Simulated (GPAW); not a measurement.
# Cost against accuracy in the optics of BaF2 (Frankdicksonite)

Settings are changed, step by step, from a base run on BaF2 (Frankdicksonite).

Calculated with GPAW 26.7.0; DFT, LDA, plane-wave PAW (GPAW data sets), scalar-relativistic, RPA, optical limit.

**1. Set-up**

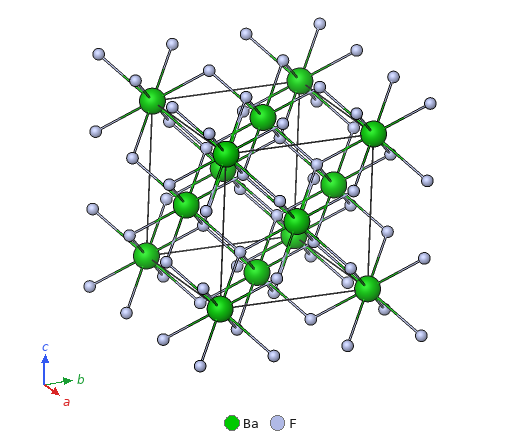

The starting structure, seen slightly off an axis (barium green, fluorine light blue). This picture shows the conventional cell, with its axes. Some periodic images of atoms are drawn too.

**2. Ground state**

First the ground state: is it a metal or has it a gap?

This step: DFT, LDA, plane-wave PAW (GPAW data sets), scalar-relativistic, ground state (GPAW 26.7.0).

The input, gs.py:

```python
from ase import Atoms
from ase.dft.bandgap import bandgap
from gpaw import GPAW, PW, FermiDirac

atoms = Atoms(['Ba', 'F', 'F'],
              cell=[[0.000000000000, 3.100050000000, 3.100050000000],
                    [3.100050000000, 0.000000000000, 3.100050000000],
                    [3.100050000000, 3.100050000000, 0.000000000000]],
              scaled_positions=[[0.000000000000, 0.000000000000, 0.000000000000],
                                [0.750000000000, 0.750000000000, 0.750000000000],
                                [0.250000000000, 0.250000000000, 0.250000000000]],
              pbc=[True, True, True])
atoms.calc = GPAW(mode=PW(500), xc='LDA', kpts={'size': (6, 6, 6), 'gamma': True},
                  occupations=FermiDirac(0.05), maxiter=150, txt='gs.txt')
print('energy (eV)', atoms.get_potential_energy())
print('Fermi level (eV)', atoms.calc.get_fermi_level())
print('valence electrons', atoms.calc.get_number_of_electrons())
print('gap (eV)', bandgap(atoms.calc, output=None)[0])
print('direct gap (eV)', bandgap(atoms.calc, direct=True, output=None)[0])
atoms.calc.write('gs.gpw')
```

The run is started by

```
OMP_NUM_THREADS=1 python gs.py
```

Numbers of over 12 decimals in the logs are rounded to 6 here.

What it wrote:

```text
__  _  _
 | _ |_)|_||  |
 |__||  | ||/\| - 26.7.0

Versions:
  Python: 3.12.14
  ASE:    3.29.0
  Numpy:  2.5.5
  Scipy:  1.18.1
  Libxc:  7.0.0

Input parameters:
  mode=PW(ecut=500.0),
  kpts=MonkhorstPack(size=(6, 6, 6), gamma=True),
  maxiter=150,
  occupations=Occupations(name='fermi-dirac', width=0.05, fixmagmom=False),
  xc=XC(name='LDA')

Diagonalizing LCAO Hamiltonian
Converting LCAO to pw mode

[...]
|         11 |         1.332 |     2.000 |
|         12 |         7.823 |     0.000 |

Gap: 6.420 eV
Transition (v -> c):
  (s=0, k=3, n=11, [0.33, 0.17, 0.17]) -> (s=0, k=0, n=12, [0.00, 0.00, 0.00])
Direct/indirect transitions are different
Direct gap: 6.491 eV
Transition at: (s=0, k=0, n=11, [0.00, 0.00, 0.00])

--- standard output ---
energy (eV) -18.309228
Fermi level (eV) 3.682884
valence electrons 24.0
gap (eV) 6.420405
direct gap (eV) 6.490908
[key lines of the parts left out:]
Converged in 9 steps
Free energy:     -18.309228
dipole moment: (-37.407402, -37.407402, -37.407402)  # |e|*Ang
```

Elapsed: 7.8 s, on 1 thread of Arm Neoverse V1, shared host; peak memory 0.14 GiB.

This step gave:

| Item | Value |
| --- | --- |
| energy | -18.31 eV |
| Fermi energy | 3.683 eV |
| gap on the k-mesh | 6.420 eV |
| direct gap on the mesh | 6.491 eV |
| electrons | 24 |

There is a gap, 6.42 eV on this mesh (points off the mesh can give less), so no carriers' term is needed.

**3. Bands for the response**

The response needs many more empty bands than the density does.

This step: DFT, LDA, plane-wave PAW (GPAW data sets), scalar-relativistic, bands at fixed density (GPAW 26.7.0).

The input, nscf.py:

```python
from ase.dft.bandgap import bandgap
from gpaw import GPAW, FermiDirac

calc = GPAW('gs.gpw').fixed_density(kpts={'size': (8, 8, 8), 'gamma': True}, nbands=62, convergence={'bands': 56},
                                    occupations=FermiDirac(0.001), txt='nscf.txt')
print('gap (eV)', bandgap(calc, output=None)[0])
print('direct gap (eV)', bandgap(calc, direct=True, output=None)[0])
print('top band over the Fermi level (eV)', min(calc.get_eigenvalues(kpt=k)[55] for k in range(len(calc.get_ibz_k_points()))) - calc.get_fermi_level())
calc.write('full.gpw', mode='all')
```

The run is started by

```
OMP_NUM_THREADS=1 python nscf.py
```

What it wrote:

```text
Diagonalizing LCAO Hamiltonian
Converting LCAO to pw mode
convergence criteria:
- Maximum integral of absolute [eigenst]ate change: 4e-08 eV^2 / valence electron
maximum number of iterations: 150

SCF iterations
|iter     |      energy | eigst |  dens |
|iter:   1||             | +3.80 |       |
|iter:   2||             | +2.61 |       |
|iter:   3||             | +1.49 |       |
[...]
|iter:  18||             | -7.09 |       |
|iter:  19||             | -7.36 |       |
|iter:  20||             | -7.66c|       |
SCF steps: 20
  __  _  _
 | _ |_)|_||  |
 |__||  | ||/\| - 26.7.0

Versions:
  Python: 3.12.14
  ASE:    3.29.0
  Numpy:  2.5.5
  Scipy:  1.18.1
  Libxc:  7.0.0

Input parameters:
  mode=PW(ecut=500.0),
  convergence={'bands': 56},
  gpts=array([24, 24, 24]),
  kpts=MonkhorstPack(size=(8, 8, 8), gamma=True),
  maxiter=150,
  nbands=62,
  occupations=Occupations(name='fermi-dirac', width=0.001, fixmagmom=False),
  parallel={},
  xc=XC(name='LDA')

--- standard output ---
gap (eV) 6.404420
direct gap (eV) 6.490908
top band over the Fermi level (eV) 39.262344
```

Run time: 95 s. Hardware: 1 thread; peak memory 0.2 GiB.

Numbers from this step:

```
gap on the k-mesh : 6.404 eV
```

**4. Dielectric function, RPA**

Transitions between filled and empty bands, summed over the zone, give the optical response, so mesh, band count and broadening shape it.

The induced potential is part of this response.

This step: DFT, LDA, plane-wave PAW (GPAW data sets), scalar-relativistic, RPA, optical limit (GPAW 26.7.0).

The input, df.py:

```python
from gpaw.response.df import DielectricFunction

df = DielectricFunction('full.gpw', frequencies={'type': 'nonlinear', 'domega0': 0.03, 'omega2': 8},
                        ecut=50,
                        eta=0.15,
                        nbands=56,
                        txt='df.txt')
for direction in ['x']:
    df.get_dielectric_function(xc='RPA', direction=direction, filename=f'df_{direction}.csv')
```

The run is started by

```
OMP_NUM_THREADS=1 python df.py
```

What it wrote:

```text
Using integrator: PointIntegrator
NonLinearFrequencyDescriptor(from 0.000 to 72.254 eV, 509 points)
Nonperiodic BCs:  [False False False]
Using integrator: PointIntegrator
NonLinearFrequencyDescriptor(from 0.000 to 72.254 eV, 509 points)
Nonperiodic BCs:  [False False False]

Calculating chi0 body with:
    Ground state adapter containing:
    Number of spins: 1
    Number of kpoints: 512
    Number of irreducible kpoints: 29
    Number of completely occupied states: 12
    Number of partially occupied states: 12

    Linear response parametrization:
    q_c: [0.0, 0.0, 0.0]
[...]
Calculating chi0 optical extensions with:
    Ground state adapter containing:
    Number of spins: 1
    Number of kpoints: 512
    Number of irreducible kpoints: 29
    Number of completely occupied states: 12
    Number of partially occupied states: 12

    Linear response parametrization:
    Number of frequency points: 509
    Planewave cutoff: 50.0
    Number of bands: 56
    Number of planewaves: 59
    Broadening (eta): 0.15
Integrating chi0 head and wings.

Symmetries of q_c:
    Direct symmetries (Uq -> q): 48
    Indirect symmetries (TUq -> q): 0
In total 48 allowed symmetries.

29 groups of equivalent kpoints. 94.3359375% reduction.

Integral kind: spectral function wings
```

Wall time 13 s (1 thread); peak memory 0.31 GiB.

Read-outs, printed or worked out from the files:

```
electronic dielectric constant ε∞, mean over x, y and z (by symmetry where fewer were run) : 2.316
main peak of Im epsilon, first axis                                                        : 9.684 eV
```

The Im ε, E ∥ x has structure finer than the step of the table below, so its rows give means over 0.5 eV, whole bins alone (the curve runs from 0 to 14.0 eV). Peaks (eV: height): 9.68: 3.94, 11.87: 2.34.

Values under the direct gap are tails of Lorentzian lines. Im ε, E ∥ x against photon energy; means over each step:

| photon energy (eV) | Im ε, E ∥ x |
| --- | --- |
| 0.5 | 0.00139 |
| 1.0 | 0.00282 |
| 1.5 | 0.00434 |
| 2.0 | 0.00601 |
| 2.5 | 0.00791 |
| 3.0 | 0.0101 |
| 3.5 | 0.0128 |
| 4.0 | 0.0162 |
| 4.5 | 0.0208 |
| 5.0 | 0.0274 |
| 5.5 | 0.0379 |
| 6.0 | 0.0610 |
| 6.5 | 0.160 |
| 7.0 | 0.411 |
| 7.5 | 0.717 |
| 8.0 | 0.968 |
| 8.5 | 1.17 |
| 9.0 | 1.82 |
| 9.5 | 3.40 |
| 10.0 | 3.14 |
| 10.5 | 2.87 |
| 11.0 | 1.87 |
| 11.5 | 1.65 |
| 12.0 | 2.09 |
| 12.5 | 1.34 |
| 13.0 | 0.719 |
| 13.5 | 0.564 |

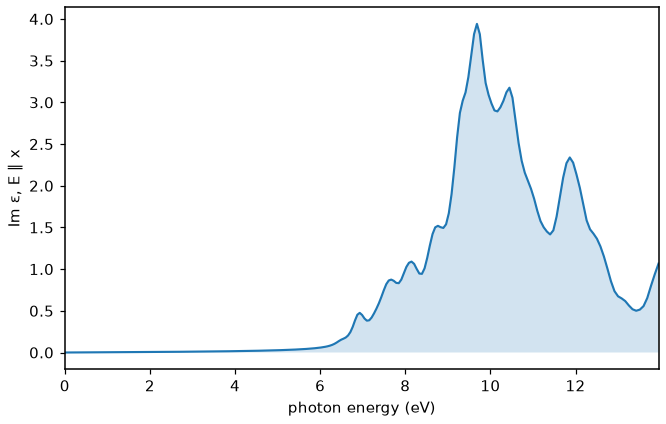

Im ε, E ∥ x against photon energy.

**5. Scissors of 0.4 eV**

A scissors shift moves all empty bands up rigidly, as a cheap stand-in for the quasiparticle correction.

df.py, as its differences from that of step 4:

```diff
@@ -6,2 +6,3 @@
                         nbands=56,
+                        eshift=0.4,
                         txt='df.txt')
```

The run is started by

```
OMP_NUM_THREADS=1 python df.py
```

What it wrote:

```text
Using integrator: PointIntegrator
NonLinearFrequencyDescriptor(from 0.000 to 72.254 eV, 509 points)
Nonperiodic BCs:  [False False False]
Using integrator: PointIntegrator
NonLinearFrequencyDescriptor(from 0.000 to 72.254 eV, 509 points)
Nonperiodic BCs:  [False False False]

Calculating chi0 body with:
    Ground state adapter containing:
    Number of spins: 1
    Number of kpoints: 512
    Number of irreducible kpoints: 29
    Number of completely occupied states: 12
    Number of partially occupied states: 12

    Linear response parametrization:
    q_c: [0.0, 0.0, 0.0]
[...]
Calculating chi0 optical extensions with:
    Ground state adapter containing:
    Number of spins: 1
    Number of kpoints: 512
    Number of irreducible kpoints: 29
    Number of completely occupied states: 12
    Number of partially occupied states: 12

    Linear response parametrization:
    Number of frequency points: 509
    Planewave cutoff: 50.0
    Number of bands: 56
    Number of planewaves: 59
    Broadening (eta): 0.15
Integrating chi0 head and wings.

Symmetries of q_c:
    Direct symmetries (Uq -> q): 48
    Indirect symmetries (TUq -> q): 0
In total 48 allowed symmetries.

29 groups of equivalent kpoints. 94.3359375% reduction.

Integral kind: spectral function wings
```

Run time: 13 s. Hardware: 1 thread; peak memory 0.31 GiB.

Numbers from this step:

* electronic dielectric constant ε∞, mean over x, y and z (by symmetry where fewer were run): 2.278
* main peak of Im epsilon, first axis: 10.08 eV

The Im ε has structure finer than the step of the table below, so its rows give means over 1 eV, whole bins alone (the curve runs from 0 to 14.0 eV). Peaks (eV: height): base run 9.7: 3.94, 11.9: 2.34; scissors of 0.4 eV 10.1: 3.94, 12.3: 2.34.

The runs together. Im ε against photon energy; means over each step:

| photon energy (eV) | base run | scissors of 0.4 eV |
| --- | --- | --- |
| 1 | 0.00283 | 0.00252 |
| 2 | 0.00604 | 0.00534 |
| 3 | 0.0102 | 0.00889 |
| 4 | 0.0164 | 0.0140 |
| 5 | 0.0278 | 0.0225 |
| 6 | 0.0702 | 0.0430 |
| 7 | 0.404 | 0.236 |
| 8 | 0.942 | 0.745 |
| 9 | 2.01 | 1.31 |
| 10 | 3.27 | 3.18 |
| 11 | 1.97 | 2.57 |
| 12 | 1.87 | 1.84 |
| 13 | 0.791 | 1.21 |

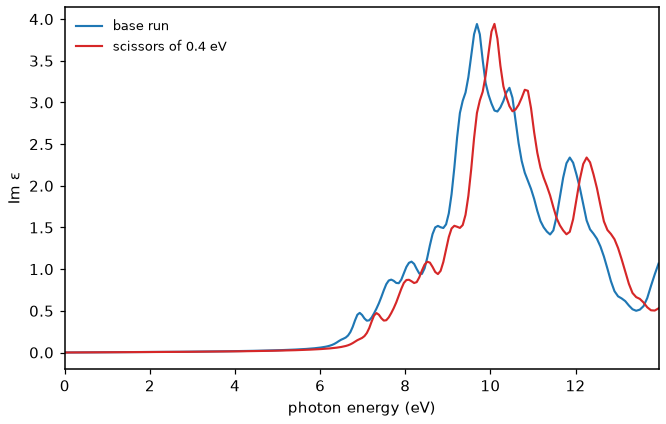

Im ε, plotted against photon energy.

ε∞ goes from 2.32 to 2.28 and the main peak goes from 9.68 to 10.1 eV, at about the same cost with the bands' step included (this step alone took 13 s, against 13 s).

**6. Scissors of 0.8 eV**

df.py, as its differences from that of step 5:

```diff
@@ -6,3 +6,3 @@
                         nbands=56,
-                        eshift=0.4,
+                        eshift=0.8,
                         txt='df.txt')
```

The run is started by

```
OMP_NUM_THREADS=1 python df.py
```

What it wrote:

```text
Using integrator: PointIntegrator
NonLinearFrequencyDescriptor(from 0.000 to 72.254 eV, 509 points)
Nonperiodic BCs:  [False False False]
Using integrator: PointIntegrator
NonLinearFrequencyDescriptor(from 0.000 to 72.254 eV, 509 points)
Nonperiodic BCs:  [False False False]

Calculating chi0 body with:
    Ground state adapter containing:
    Number of spins: 1
    Number of kpoints: 512
    Number of irreducible kpoints: 29
    Number of completely occupied states: 12
    Number of partially occupied states: 12

    Linear response parametrization:
    q_c: [0.0, 0.0, 0.0]
[...]
Calculating chi0 optical extensions with:
    Ground state adapter containing:
    Number of spins: 1
    Number of kpoints: 512
    Number of irreducible kpoints: 29
    Number of completely occupied states: 12
    Number of partially occupied states: 12

    Linear response parametrization:
    Number of frequency points: 509
    Planewave cutoff: 50.0
    Number of bands: 56
    Number of planewaves: 59
    Broadening (eta): 0.15
Integrating chi0 head and wings.

Symmetries of q_c:
    Direct symmetries (Uq -> q): 48
    Indirect symmetries (TUq -> q): 0
In total 48 allowed symmetries.

29 groups of equivalent kpoints. 94.3359375% reduction.

Integral kind: spectral function wings
```

Wall time 13 s (1 thread); peak memory 0.31 GiB.

Read-outs, printed or worked out from the files:

| Item | Value |
| --- | --- |
| electronic dielectric constant ε∞, mean over x, y and z (by symmetry where fewer were run) | 2.243 |
| main peak of Im epsilon, first axis | 10.49 eV |

The Im ε has structure finer than the step of the table below, so its rows give means over 1 eV, whole bins alone (the curve runs from 0 to 14.0 eV). Peaks (eV: height): base run 9.7: 3.94, 11.9: 2.34; scissors of 0.8 eV 10.5: 3.90, 12.7: 2.34.

The runs together. Table of Im ε by photon energy; means over each step:

| photon energy (eV) | base run | scissors of 0.8 eV |
| --- | --- | --- |
| 1 | 0.00283 | 0.00225 |
| 2 | 0.00604 | 0.00475 |
| 3 | 0.0102 | 0.00783 |
| 4 | 0.0164 | 0.0121 |
| 5 | 0.0278 | 0.0188 |
| 6 | 0.0702 | 0.0322 |
| 7 | 0.404 | 0.0998 |
| 8 | 0.942 | 0.535 |
| 9 | 2.01 | 1.04 |
| 10 | 3.27 | 2.49 |
| 11 | 1.97 | 3.09 |
| 12 | 1.87 | 1.78 |
| 13 | 0.791 | 1.77 |

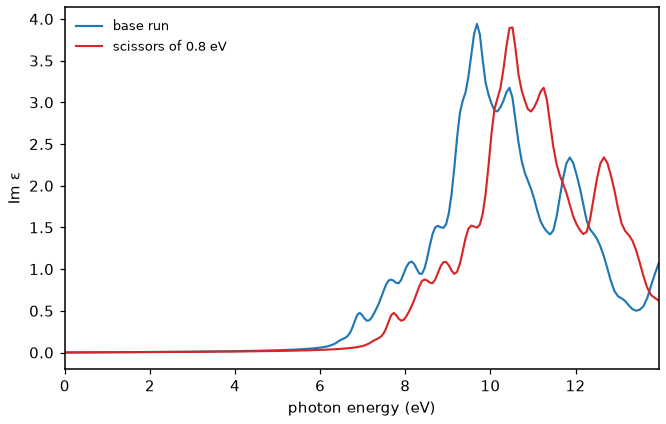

Im ε, plotted against photon energy.

ε∞ goes from 2.32 to 2.24 and the main peak goes from 9.68 to 10.5 eV, at about the same cost with the bands' step included (this step alone took 13 s, against 13 s).

**7. Scissors of 1.2 eV**

df.py, as its differences from that of step 6:

```diff
@@ -6,3 +6,3 @@
                         nbands=56,
-                        eshift=0.8,
+                        eshift=1.2,
                         txt='df.txt')
```

The run is started by

```
OMP_NUM_THREADS=1 python df.py
```

What it wrote:

```text
Using integrator: PointIntegrator
NonLinearFrequencyDescriptor(from 0.000 to 72.254 eV, 509 points)
Nonperiodic BCs:  [False False False]
Using integrator: PointIntegrator
NonLinearFrequencyDescriptor(from 0.000 to 72.254 eV, 509 points)
Nonperiodic BCs:  [False False False]

Calculating chi0 body with:
    Ground state adapter containing:
    Number of spins: 1
    Number of kpoints: 512
    Number of irreducible kpoints: 29
    Number of completely occupied states: 12
    Number of partially occupied states: 12

    Linear response parametrization:
    q_c: [0.0, 0.0, 0.0]
[...]
Calculating chi0 optical extensions with:
    Ground state adapter containing:
    Number of spins: 1
    Number of kpoints: 512
    Number of irreducible kpoints: 29
    Number of completely occupied states: 12
    Number of partially occupied states: 12

    Linear response parametrization:
    Number of frequency points: 509
    Planewave cutoff: 50.0
    Number of bands: 56
    Number of planewaves: 59
    Broadening (eta): 0.15
Integrating chi0 head and wings.

Symmetries of q_c:
    Direct symmetries (Uq -> q): 48
    Indirect symmetries (TUq -> q): 0
In total 48 allowed symmetries.

29 groups of equivalent kpoints. 94.3359375% reduction.

Integral kind: spectral function wings
```

Wall time 13 s (1 thread); peak memory 0.31 GiB.

This step gave:

```
electronic dielectric constant ε∞, mean over x, y and z (by symmetry where fewer were run) : 2.209
main peak of Im epsilon, first axis                                                        : 10.88 eV
```

The Im ε has structure finer than the step of the table below, so its rows give means over 1 eV, whole bins alone (the curve runs from 0 to 14.0 eV). Peaks (eV: height): base run 9.7: 3.94, 11.9: 2.34; scissors of 1.2 eV 10.9: 3.93, 13.1: 2.34.

The runs together. Table of Im ε by photon energy; means over each step:

```csv
photon energy (eV),base run,scissors of 1.2 eV
1,0.00283,0.00202
2,0.00604,0.00425
3,0.0102,0.00694
4,0.0164,0.0105
5,0.0278,0.0160
6,0.0702,0.0257
7,0.404,0.0532
8,0.942,0.306
9,2.01,0.870
10,3.27,1.59
11,1.97,3.28
12,1.87,2.30
13,0.791,1.88
```

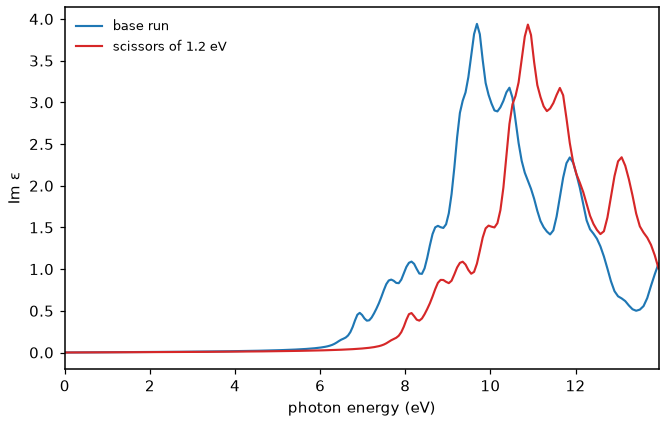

Im ε, plotted against photon energy.

ε∞ goes from 2.32 to 2.21 and the main peak goes from 9.68 to 10.9 eV, at about the same cost with the bands' step included (this step alone took 13 s, against 13 s).

**8. Scissors of 1.6 eV**

df.py, as its differences from that of step 7:

```diff
@@ -6,3 +6,3 @@
                         nbands=56,
-                        eshift=1.2,
+                        eshift=1.6,
                         txt='df.txt')
```

The run is started by

```
OMP_NUM_THREADS=1 python df.py
```

What it wrote:

```text
Using integrator: PointIntegrator
NonLinearFrequencyDescriptor(from 0.000 to 72.254 eV, 509 points)
Nonperiodic BCs:  [False False False]
Using integrator: PointIntegrator
NonLinearFrequencyDescriptor(from 0.000 to 72.254 eV, 509 points)
Nonperiodic BCs:  [False False False]

Calculating chi0 body with:
    Ground state adapter containing:
    Number of spins: 1
    Number of kpoints: 512
    Number of irreducible kpoints: 29
    Number of completely occupied states: 12
    Number of partially occupied states: 12

    Linear response parametrization:
    q_c: [0.0, 0.0, 0.0]
[...]
Calculating chi0 optical extensions with:
    Ground state adapter containing:
    Number of spins: 1
    Number of kpoints: 512
    Number of irreducible kpoints: 29
    Number of completely occupied states: 12
    Number of partially occupied states: 12

    Linear response parametrization:
    Number of frequency points: 509
    Planewave cutoff: 50.0
    Number of bands: 56
    Number of planewaves: 59
    Broadening (eta): 0.15
Integrating chi0 head and wings.

Symmetries of q_c:
    Direct symmetries (Uq -> q): 48
    Indirect symmetries (TUq -> q): 0
In total 48 allowed symmetries.

29 groups of equivalent kpoints. 94.3359375% reduction.

Integral kind: spectral function wings
```

It took 13 s on 1 thread; peak memory 0.31 GiB.

Read-outs, printed or worked out from the files:

- electronic dielectric constant ε∞, mean over x, y and z (by symmetry where fewer were run): 2.178
- main peak of Im epsilon, first axis: 11.29 eV

The Im ε has structure finer than the step of the table below, so its rows give means over 1 eV, whole bins alone (the curve runs from 0 to 14.0 eV). Peaks (eV: height): base run 9.7: 3.94, 11.9: 2.34; scissors of 1.6 eV 11.3: 3.90, 13.5: 2.32.

The runs together. Table of Im ε by photon energy; means over each step:

```csv
photon energy (eV),base run,scissors of 1.6 eV
1,0.00283,0.00183
2,0.00604,0.00382
3,0.0102,0.00620
4,0.0164,0.00929
5,0.0278,0.0138
6,0.0702,0.0212
7,0.404,0.0374
8,0.942,0.162
9,2.01,0.635
10,3.27,1.17
11,1.97,2.91
12,1.87,2.81
13,0.791,1.79
```

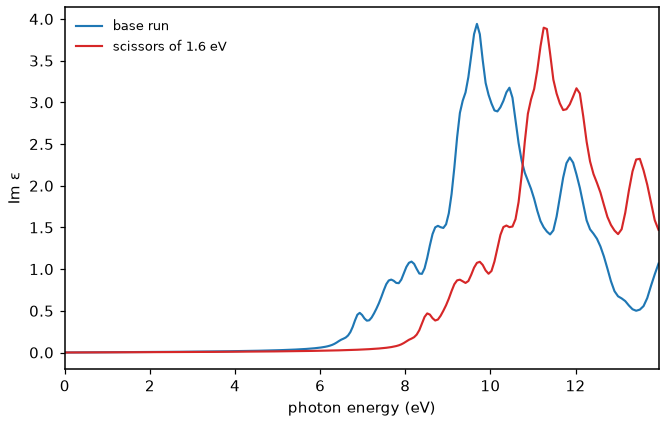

Im ε, plotted against photon energy.

ε∞ goes from 2.32 to 2.18 and the main peak goes from 9.68 to 11.3 eV, at about the same cost with the bands' step included (this step alone took 13 s, against 13 s).

(Continued in part 2 of 2.)

[Machine, clock and banner lines and Python warnings are left out of the logs.]

[Logs are printed without paths, hosts, clocks, repeated set-up lines and the standing remarks that a program may print on its own settings, such as how far it seeks lower states.]

[Hosts, paths, dates, database ids (printed as entryN), source tags and the programs' standing remarks are cut or masked in the printed files.]
